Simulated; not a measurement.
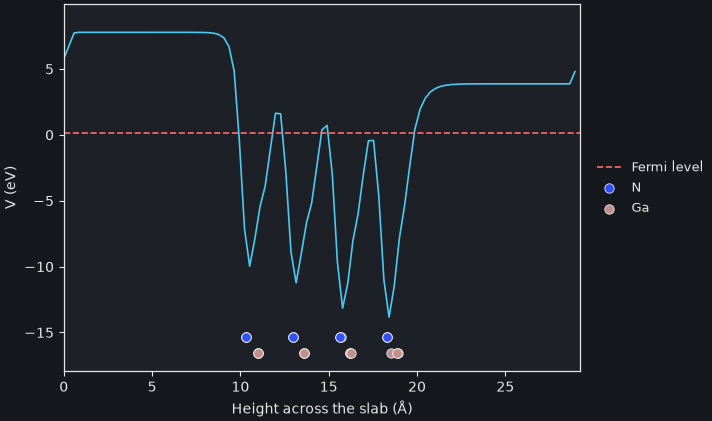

Plane-averaged electrostatic potential energy of an electron across the slab; circles at the bottom mark the heights of the atoms.

Structure: a (001) slab cut from GaN (P6_3mc), ended by Ga above and N below, 32 atoms in the cell, the slab at its places in the relaxed adsorbed structure.

Computed with an electronic-structure code: DFT PBE, scalar-relativistic, plane waves, PAW, no spin polarisation, 3×3×1 k mesh, 420 eV cutoff, Gaussian smearing of 0.05 eV.

**Read off the work function of each face.**

The work function is 3.75 eV at the right face and 7.66 eV at the left.

**How thick are slab and vacuum?**

The outermost atoms are 8.6 Å apart, which leaves 20.6 Å of vacuum in a cell 29.2 Å high.

**Do the two faces differ, and what does that say about the slab's dipole?**

The vacuum level is 3.91 eV higher at the left than at the right, so the slab carries a dipole along its normal; the ramp in the vacuum, at or near the edge of the plot, is the dipole correction that keeps each side flat.

The atoms aren't at rest in this cell (largest force 2.3 eV/Å), so the relaxed material can differ.

Time and hardware: the PBE single point behind this (32 atoms in its input) took 52 s of wall time on 4 threads of Arm Neoverse V2, with a peak memory of 3.3 GiB. The command was `dft run input.yaml --threads 4 --pin off --max-ram 10240MiB --backend cpu --events-out ev --progress --plain --runs-dir out`. The host was shared, so the time is rough. The program was a development build.
